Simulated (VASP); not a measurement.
# Neighbours in HgBr₂, shell by shell

HgBr₂, orthorhombic, space group Cmc2₁ (No. 36), a = 4.661 Å, b = 6.891 Å and c = 12.863 Å. The picture shows the structure after relaxing cell and atoms with r²SCAN in VASP.

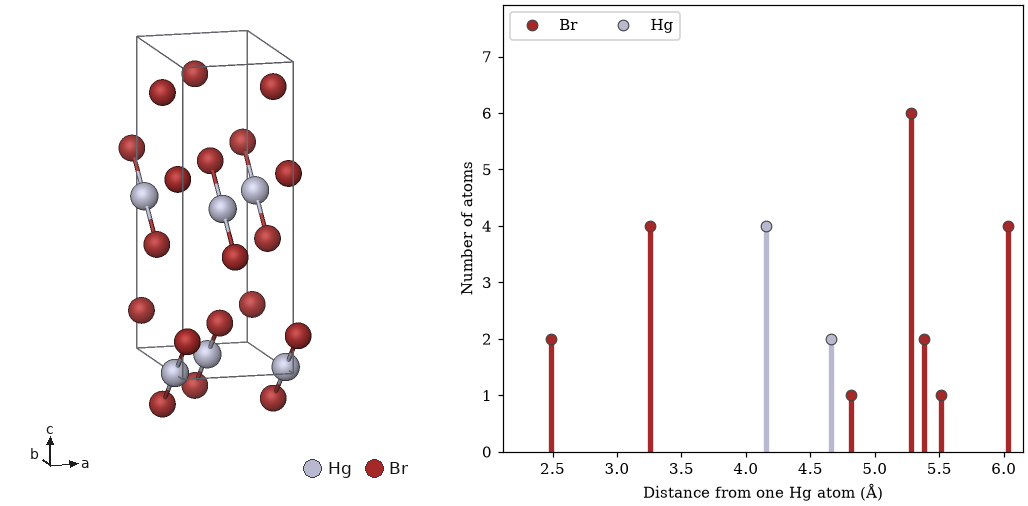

Counting outward from one Hg, the atoms come in shells: 2 Br at 2.49 Å, 4 Br at 3.26 Å, 4 Hg at 4.16 Å and 2 Hg at 4.66 Å. These are the distances at which a pair distribution function of the crystal peaks. The nearest other Hg atoms lie 4.16 Å away, 1.67 times as far as the first shell.

```
distance (Å)  element  atoms
       2.487       Br      2
       3.255       Br      4
       4.160       Hg      4
       4.661       Hg      2
       4.813       Br      1
       5.282       Br      6
       5.379       Br      2
       5.510       Br      1
       6.031       Br      4
```

The relaxed cell's volume is 5.2 % larger than the measured one.

Run time: 58 min on 2 MPI ranks of AMD EPYC 7R43 (Zen 3), shared host (VASP, cell relaxation, r2SCAN, HgBr2, 6 atoms, k-mesh 6×6×2, cutoff 520 eV).
